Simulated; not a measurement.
# Neighbours in HfV₂, shell by shell

HfV₂ in the cubic space group Fd3̄m, with a = 7.360 Å. This is the relaxed structure, by r²SCAN with rVV10 dispersion.

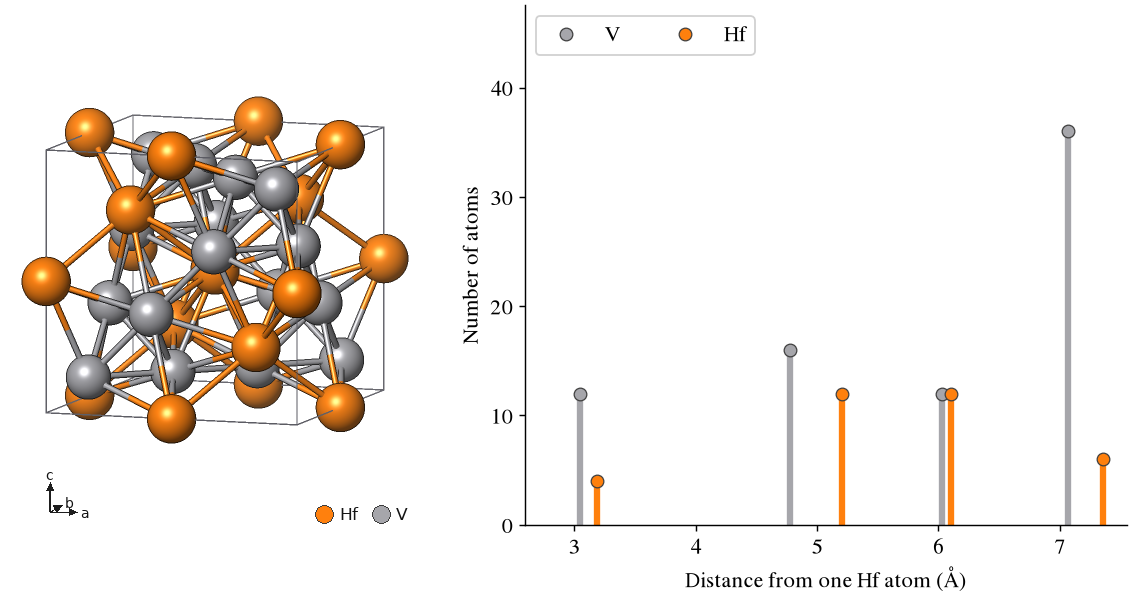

Counting outward from one Hf, the atoms come in shells: 12 V at 3.05 Å, 4 Hf at 3.19 Å, 16 V at 4.78 Å and 12 Hf at 5.20 Å. These are the distances at which a pair distribution function of the crystal peaks. The nearest other Hf atoms lie 3.19 Å away, 1.04 times as far as the first shell.

| distance (Å) | element | atoms |
| --- | --- | --- |
| 3.051 | V | 12 |
| 3.187 | Hf | 4 |
| 4.780 | V | 16 |
| 5.204 | Hf | 12 |
| 6.033 | V | 12 |
| 6.102 | Hf | 12 |
| 7.067 | V | 36 |
| 7.360 | Hf | 6 |

The run (cell relaxation, r2SCAN+rVV10, spin-polarised, HfV2, 6 atoms, k-mesh 8×8×8, cutoff 500 eV) took 100 s on 4 threads of Arm Neoverse V1, shared host.
